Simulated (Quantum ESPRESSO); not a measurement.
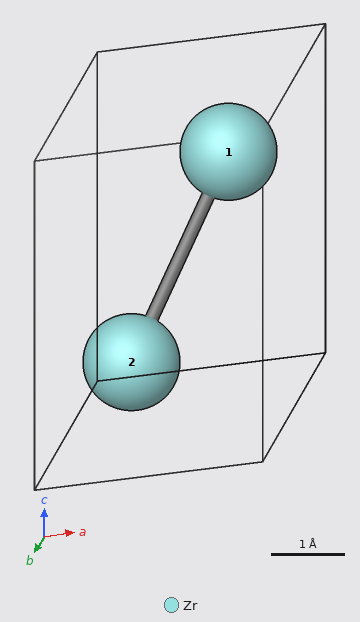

**Figure 1.** The input geometry (ball-and-stick view of the cell of the calculation, seen at an oblique angle; atoms are numbered from 1 in the order of the input). Near neighbours in the crystal (not all of them lie inside the picture): Zr has 12 Zr at 3.18 to 3.23 Å.

Zr: fields calculation (part 1 of 3)

- system: Zr (2 atoms in the cell)
- method: Kohn-Sham DFT of a periodic cell, rPW86PBE with rVV10, unnamed-code NC SR PBE, spin-polarised (Quantum ESPRESSO 7.5)

The structure derives from an entry of the Crystallography Open Database.

## Output
```
This program is part of the open-source Quantum ESPRESSO suite
     for quantum simulation of materials; please cite
         "P. Giannozzi et al., J. Phys.:Condens. Matter 21 395502 (2009);
         "P. Giannozzi et al., J. Phys.:Condens. Matter 29 465901 (2017);
         "P. Giannozzi et al., J. Chem. Phys. 152 154105 (2020);
          URL
     in publications or presentations arising from this work. More details at

     IMPORTANT: XC functional enforced from input :
     Exchange-correlation= RVV10
                           (   1   4  13   4  26   0   0)
     Any further DFT definition will be discarded
     Please, verify this is what you really want

     Message from routine setup:
     using ibrav=0 with symmetry is DISCOURAGED, use correct ibrav instead

     G-vector sticks info
     --------------------
     sticks:   dense  smooth     PW     G-vecs:    dense   smooth      PW
     Sum         673     673    199                22815    22815    3705

     Using Slab Decomposition

     bravais-lattice index     =            0
     lattice parameter (alat)  =       6.1076  a.u.
     unit-cell volume          =     314.2130 (a.u.)^3
     number of atoms/cell      =            2
     number of atomic types    =            1
     number of electrons       =        24.00
     number of Kohn-Sham states=           22
     kinetic-energy cutoff     =      66.0000  Ry
     charge density cutoff     =     264.0000  Ry
     scf convergence threshold =      4.0E-10
     mixing beta               =       0.3000
     number of iterations used =            8  plain     mixing
     Exchange-correlation= RVV10
                           (   1   4  13   4  26   0   0)

     celldm(1)=   6.107595  celldm(2)=   0.000000  celldm(3)=   0.000000
     celldm(4)=   0.000000  celldm(5)=   0.000000  celldm(6)=   0.000000

     crystal axes: (cart. coord. in units of alat)
               a(1) = (   1.000000   0.000000   0.000000 )
               a(2) = (  -0.500000   0.866025   0.000000 )
               a(3) = (   0.000000   0.000000   1.592512 )

     reciprocal axes: (cart. coord. in units 2 pi/alat)
               b(1) = (  1.000000  0.577350 -0.000000 )
               b(2) = (  0.000000  1.154701  0.000000 )
               b(3) = (  0.000000 -0.000000  0.627939 )

     PseudoPot. # 1 for Zr read from file:
     Zr.upf
     Pseudo is Norm-conserving + core correction, Zval = 12.0
    unnamed make-channels, of a published file: Generated using ONCVPSP code by D. R.
     Using radial grid of 1622 points,  6 beta functions with:
                l(1) =   0
                l(2) =   0
                l(3) =   1
                l(4) =   1
                l(5) =   2
                l(6) =   2

     atomic species   valence    mass     pseudopotential
     Zr               12.00    91.22400     Zr( 1.00)

     Starting magnetic structure
     atomic species   magnetization
     Zr              0.042

     24 Sym. Ops., with inversion, found (12 have fractional translation)

   Cartesian axes

     site n.     atom                  positions (alat units)
         1        Zr     tau(   1) = (   0.5000000   0.2886751   1.1943843  )
         2        Zr     tau(   2) = (  -0.0000000   0.5773503   0.3981281  )

     number of k points=    36  Gaussian smearing, width (Ry)=  0.0073
                       cart. coord. in units 2pi/alat
        k(    1) = (   0.0000000   0.0000000   0.0000000), wk =   0.0024691
        k(    2) = (   0.0000000   0.0000000   0.1255877), wk =   0.0049383
        k(    3) = (   0.0000000   0.0000000   0.2511754), wk =   0.0049383
        k(    4) = (   0.0000000   0.1283001   0.0000000), wk =   0.0148148
        k(    5) = (   0.0000000   0.1283001   0.1255877), wk =   0.0296296
        k(    6) = (   0.0000000   0.1283001   0.2511754), wk =   0.0296296
        k(    7) = (   0.0000000   0.2566001   0.0000000), wk =   0.0148148
        k(    8) = (   0.0000000   0.2566001   0.1255877), wk =   0.0296296
        k(    9) = (   0.0000000   0.2566001   0.2511754), wk =   0.0296296
        k(   10) = (   0.0000000   0.3849002   0.0000000), wk =   0.0148148
        k(   11) = (   0.0000000   0.3849002   0.1255877), wk =   0.0296296
        k(   12) = (   0.0000000   0.3849002   0.2511754), wk =   0.0296296
        k(   13) = (   0.0000000   0.5132002   0.0000000), wk =   0.0148148
        k(   14) = (   0.0000000   0.5132002   0.1255877), wk =   0.0296296
        k(   15) = (   0.0000000   0.5132002   0.2511754), wk =   0.0296296
        k(   16) = (   0.1111111   0.1924501   0.0000000), wk =   0.0148148
        k(   17) = (   0.1111111   0.1924501   0.1255877), wk =   0.0296296
        k(   18) = (   0.1111111   0.1924501   0.2511754), wk =   0.0296296
        k(   19) = (   0.1111111   0.3207501   0.0000000), wk =   0.0296296
        k(   20) = (   0.1111111   0.3207501   0.1255877), wk =   0.0592593
        k(   21) = (   0.1111111   0.3207501   0.2511754), wk =   0.0592593
        k(   22) = (   0.1111111   0.4490502   0.0000000), wk =   0.0296296
        k(   23) = (   0.1111111   0.4490502   0.1255877), wk =   0.0592593
        k(   24) = (   0.1111111   0.4490502   0.2511754), wk =   0.0592593
        k(   25) = (   0.1111111   0.5773503   0.0000000), wk =   0.0148148
        k(   26) = (   0.1111111   0.5773503   0.1255877), wk =   0.0296296
        k(   27) = (   0.1111111   0.5773503   0.2511754), wk =   0.0296296
        k(   28) = (   0.2222222   0.3849002   0.0000000), wk =   0.0148148
        k(   29) = (   0.2222222   0.3849002   0.1255877), wk =   0.0296296
        k(   30) = (   0.2222222   0.3849002   0.2511754), wk =   0.0296296
        k(   31) = (   0.2222222   0.5132002   0.0000000), wk =   0.0296296
        k(   32) = (   0.2222222   0.5132002   0.1255877), wk =   0.0592593
        k(   33) = (   0.2222222   0.5132002   0.2511754), wk =   0.0592593
        k(   34) = (   0.3333333   0.5773503   0.0000000), wk =   0.0049383
        k(   35) = (   0.3333333   0.5773503   0.1255877), wk =   0.0098765
        k(   36) = (   0.3333333   0.5773503   0.2511754), wk =   0.0098765

     Dense  grid:    22815 G-vectors     FFT dimensions: (  32,  32,  54)

     Generating pointlists ...
     new r_m :   0.4057 (alat units)  2.4779 (a.u.) for type    1

     Initial potential from superposition of free atoms

     starting charge      23.9953, renormalised to      24.0000

Carrying out rVV10 run using the following parameters:
Nqs =      20    Nr_points =    1024   r_max =   100.000
b_value =  6.30000    beta =  0.00901
     q_mesh =  0.00010000  0.00030000  0.00058939  0.00100810
               0.00161396  0.00249058  0.00375900  0.00559430
               0.00824984  0.01209221  0.01765183  0.02569619
               0.03733578  0.05417739  0.07854596  0.11380545
               0.16482331  0.23864234  0.34545298  0.50000000

Gradients computed in Reciprocal space

     Starting wfcs are   20 randomized atomic wfcs +    2 random wfcs

     Self-consistent Calculation

     iteration #  1     ecut=    66.00 Ry     beta= 0.30
     Davidson diagonalization with overlap
     ethr =  1.00E-02,  avg # of iterations =  4.4

     Threshold (ethr) on eigenvalues was too large:
     Diagonalizing with lowered threshold

     Davidson diagonalization with overlap
     ethr =  1.31E-04,  avg # of iterations =  3.9

     total energy              =    -202.60781652 Ry
     estimated scf accuracy    <       0.03540993 Ry

     total magnetization       =     0.16 Bohr mag/cell
     absolute magnetization    =     0.16 Bohr mag/cell

     iteration #  2     ecut=    66.00 Ry     beta= 0.30
     Davidson diagonalization with overlap
     ethr =  1.48E-04,  avg # of iterations =  1.0

     total energy              =    -202.60629947 Ry
     estimated scf accuracy    <       0.01272011 Ry

     total magnetization       =     0.14 Bohr mag/cell
     absolute magnetization    =     0.14 Bohr mag/cell

     iteration #  3     ecut=    66.00 Ry     beta= 0.30
     Davidson diagonalization with overlap
     ethr =  5.30E-05,  avg # of iterations =  2.4

     total energy              =    -202.60856159 Ry
     estimated scf accuracy    <       0.00071275 Ry

     total magnetization       =     0.08 Bohr mag/cell
     absolute magnetization    =     0.08 Bohr mag/cell

     iteration #  4     ecut=    66.00 Ry     beta= 0.30
     Davidson diagonalization with overlap
     ethr =  2.97E-06,  avg # of iterations =  5.1

     total energy              =    -202.60855492 Ry
     estimated scf accuracy    <       0.00063195 Ry

     total magnetization       =     0.04 Bohr mag/cell
     absolute magnetization    =     0.04 Bohr mag/cell

     iteration #  5     ecut=    66.00 Ry     beta= 0.30
     Davidson diagonalization with overlap
     ethr =  2.63E-06,  avg # of iterations =  2.2

     total energy              =    -202.60875464 Ry
     estimated scf accuracy    <       0.00006997 Ry

     total magnetization       =     0.02 Bohr mag/cell
     absolute magnetization    =     0.02 Bohr mag/cell

     iteration #  6     ecut=    66.00 Ry     beta= 0.30
     Davidson diagonalization with overlap
     ethr =  2.92E-07,  avg # of iterations =  1.1

     total energy              =    -202.60873135 Ry
     estimated scf accuracy    <       0.00004308 Ry

     total magnetization       =     0.01 Bohr mag/cell
     absolute magnetization    =     0.01 Bohr mag/cell

     iteration #  7     ecut=    66.00 Ry     beta= 0.30
     Davidson diagonalization with overlap
     ethr =  1.79E-07,  avg # of iterations =  2.0

     total energy              =    -202.60874240 Ry
     estimated scf accuracy    <       0.00000066 Ry

     total magnetization       =     0.01 Bohr mag/cell
     absolute magnetization    =     0.01 Bohr mag/cell

     iteration #  8     ecut=    66.00 Ry     beta= 0.30
     Davidson diagonalization with overlap
     ethr =  2.77E-09,  avg # of iterations =  2.7

     total energy              =    -202.60874394 Ry
     estimated scf accuracy    <       0.00000002 Ry

     total magnetization       =     0.00 Bohr mag/cell
     absolute magnetization    =     0.00 Bohr mag/cell

     iteration #  9     ecut=    66.00 Ry     beta= 0.30
     Davidson diagonalization with overlap
     ethr =  8.11E-11,  avg # of iterations =  3.8

     total energy              =    -202.60874391 Ry
     estimated scf accuracy    <       0.00000014 Ry

     total magnetization       =    -0.00 Bohr mag/cell
     absolute magnetization    =     0.00 Bohr mag/cell

     iteration # 10     ecut=    66.00 Ry     beta= 0.30
     Davidson diagonalization with overlap
     ethr =  8.11E-11,  avg # of iterations =  3.0

     total energy              =    -202.60874395 Ry
     estimated scf accuracy    <          5.5E-09 Ry

     total magnetization       =     0.00 Bohr mag/cell
     absolute magnetization    =     0.00 Bohr mag/cell

     iteration # 11     ecut=    66.00 Ry     beta= 0.30
     Davidson diagonalization with overlap
     ethr =  2.29E-11,  avg # of iterations =  2.0

     total energy              =    -202.60874396 Ry
     estimated scf accuracy    <          7.1E-10 Ry

     total magnetization       =     0.00 Bohr mag/cell
     absolute magnetization    =     0.00 Bohr mag/cell

     iteration # 12     ecut=    66.00 Ry     beta= 0.30
     Davidson diagonalization with overlap
     ethr =  2.94E-12,  avg # of iterations =  2.1

     Magnetic moment per site  (integrated on atomic sphere of radius R)
     atom   1 (R=0.406)  charge= 10.2602  magn= -0.0000
     atom   2 (R=0.406)  charge= 10.2602  magn= -0.0000

     End of self-consistent calculation

 ------ SPIN UP ------------

          k = 0.0000 0.0000 0.0000 (  2839 PWs)   bands (ev):

   -34.6955 -34.5415 -13.1929 -12.3228 -12.3228 -12.1886 -12.1818 -12.1818
     8.5204  11.1550  15.0440  15.0440  15.1978  15.3405  15.7405  15.7405
    16.3200  16.3200  18.6048  18.6048  23.3009  24.6476

          k = 0.0000 0.0000 0.1256 (  2821 PWs)   bands (ev):

   -34.6810 -34.5564 -13.1027 -12.3095 -12.3095 -12.2910 -12.1954 -12.1954
     8.8496  11.1118  14.7999  14.9080  14.9080  14.9484  15.5083  15.5083
    16.7850  16.7850  18.6738  18.6738  24.1456  24.3670

          k = 0.0000 0.0000 0.2512 (  2821 PWs)   bands (ev):

   -34.6429 -34.5953 -12.8614 -12.5518 -12.2744 -12.2744 -12.2309 -12.2309
     9.7154  10.6799  14.2040  14.4221  14.8652  14.8652  15.1018  15.1018
    17.6921  17.6921  18.4563  18.4563  24.1590  25.0075

          k = 0.0000 0.1283 0.0000 (  2837 PWs)   bands (ev):

   -34.6817 -34.5359 -13.1556 -12.4043 -12.3494 -12.2659 -12.2049 -12.1926
     8.8618  11.4614  14.4043  14.6950  15.3623  15.4315  15.7088  16.0124
    16.0383  16.0384  18.8094  19.5648  23.3413  25.4609

          k = 0.0000 0.1283 0.1256 (  2823 PWs)   bands (ev):

   -34.6680 -34.5500 -13.0748 -12.3878 -12.3514 -12.3346 -12.2267 -12.2077
     9.1753  11.4327  14.1482  14.4486  15.0087  15.1576  15.5168  15.7630
    16.6300  16.6975  18.8037  19.2490  24.3610  24.9493

          k = 0.0000 0.1283 0.2512 (  2831 PWs)   bands (ev):

   -34.6319 -34.5868 -12.8590 -12.5838 -12.3370 -12.2957 -12.2769 -12.2473
    10.0108  10.9847  13.7762  14.2233  14.6767  15.1039  15.1119  15.3524
    17.5892  17.6891  18.4430  18.6324  24.8952  25.4181

          k = 0.0000 0.2566 0.0000 (  2834 PWs)   bands (ev):

   -34.6455 -34.5229 -13.0528 -12.6103 -12.4698 -12.4132 -12.2543 -12.2227
     9.7687  12.0797  13.5437  13.7225  14.9397  15.4926  15.5753  16.2766
    16.4607  16.8802  19.1472  21.2901  23.1165  26.4047

          k = 0.0000 0.2566 0.1256 (  2834 PWs)   bands (ev):

   -34.6340 -34.5347 -13.0075 -12.5831 -12.5280 -12.3953 -12.2726 -12.2412
    10.0158  12.1119  13.1944  13.8285  14.6983  15.3774  15.4724  16.4099
    16.8647  16.9084  19.0003  20.3389  23.9803  26.4514

          k = 0.0000 0.2566 0.2512 (  2850 PWs)   bands (ev):

   -34.6035 -34.5656 -12.8824 -12.7117 -12.4583 -12.3482 -12.3455 -12.2894
    10.6962  11.6014  13.2217  13.8104  14.4063  14.9332  15.6232  16.0140
    17.5700  17.8247  18.4318  19.0546  25.0944  26.2748

          k = 0.0000 0.3849 0.0000 (  2840 PWs)   bands (ev):

   -34.6005 -34.5116 -12.9112 -12.8433 -12.6878 -12.4817 -12.3346 -12.2599
    10.8554  12.0627  12.6050  13.6652  15.0163  15.0622  15.2024  17.6312
    17.6549  18.0791  19.3706  22.6794  22.9817  24.2471

          k = 0.0000 0.3849 0.1256 (  2837 PWs)   bands (ev):

   -34.5920 -34.5202 -12.9826 -12.7817 -12.6793 -12.4610 -12.3312 -12.2815
    10.9021  12.0990  12.6620  13.6225  14.7365  15.2356  15.4083  17.5560
    17.7402  17.8920  19.1505  21.0957  23.3922  25.3409

          k = 0.0000 0.3849 0.2512 (  2849 PWs)   bands (ev):
```

Run time: the Quantum ESPRESSO run behind this (2 atoms in its input) took 51 s on one thread of Intel Xeon at 2.6 GHz (Ice Lake). The host was shared with other jobs, which can slow a run.
